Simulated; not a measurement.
# Atoms in Y₅Si₃

Y₅Si₃ (space group P6₃/mcm, No. 193); a = 8.452 Å and c = 6.381 Å. Cell and atoms were relaxed with PBE.

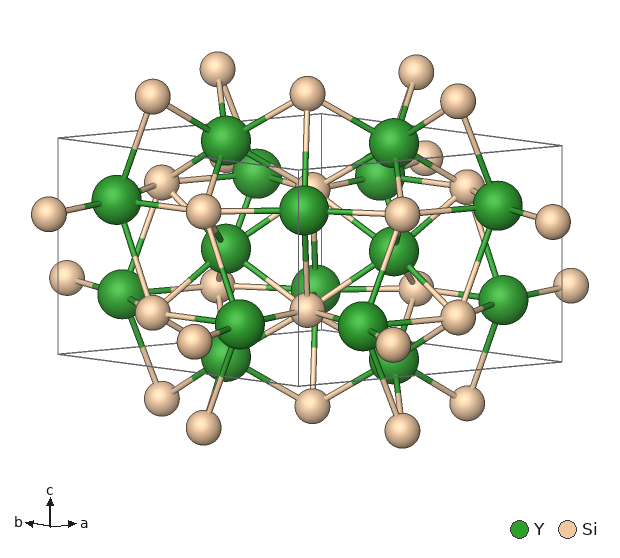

The frame is the conventional cell. Atoms beyond the cell are drawn where they complete the neighbours of those inside.

Of the 10 Y atoms in the cell, 6 have five Si neighbours, three at 2.91–3.06 Å and two at 3.43 Å. The other 4 have six Si neighbours, 3.05 Å away. Each Si is bound to nine Y. Taken together, the bonds run through the whole crystal in three dimensions.

The conventional cell holds 2 formula units in 394.8 Å³, which makes a density of 4.45 g/cm³.

Cost of the run (cell relaxation, PBE, Y5Si3, 16 atoms, k-mesh 6×6×6, cutoff 420 eV): 2.9 min of wall time on 1 thread of Intel Xeon Platinum 8488C (Sapphire Rapids), shared host.
